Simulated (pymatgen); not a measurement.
# LiAu seen with X-rays and with neutrons

LiAu in the cubic space group Pm3̄m, with a = 3.084 Å (computed by DFT). Both patterns were computed from this one structure by kinematic theory, for X-rays of 0.8266 Å and neutrons of 1 Å (nuclear scattering alone). The axis Q = 4π sin θ/λ doesn’t depend on the wavelength, so lines of the same planes stand at the same place.

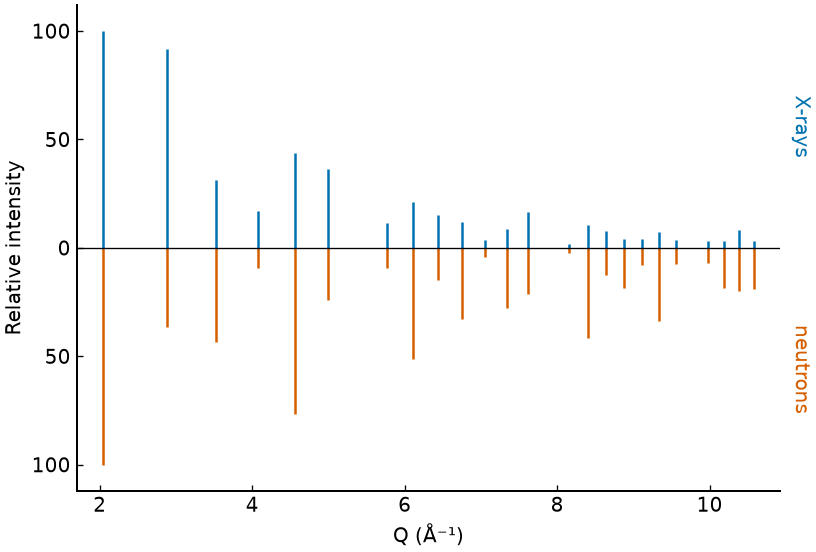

(100), at d = 3.084 Å, is the strongest line with both in the range shown. (210) goes from 44 % with X-rays to 77 % with neutrons. (110) goes from 92 % with X-rays to 36 % with neutrons. X-rays scatter from electrons, so Au with 79 of them outweighs Li with 3, and the atoms' scattering falls off towards high Q. Neutrons scatter from nuclei, without such a fall-off, and with scattering lengths that have nothing to do with the number of electrons: 7.6 fm for Au and −1.9 fm for Li. The negative sign of Li means a phase opposite to that of the other nuclei. The X-ray pattern was computed with the atoms at rest, the neutron pattern with B factors of 0.4 to 0.8 Å². Both patterns are scaled to their strongest line in the range shown; lines under about 0.5 % are missing. The structure is taken as given: this run doesn't tell whether it is the form that the compound takes at room conditions.

What the underlying runs cost (pymatgen, LiAu), all on 1 thread of Arm Neoverse V1, shared host:

| run | wall time |
| --- | --- |
| X-ray powder pattern | 1.5 s |
| neutron powder pattern | 1.5 s |
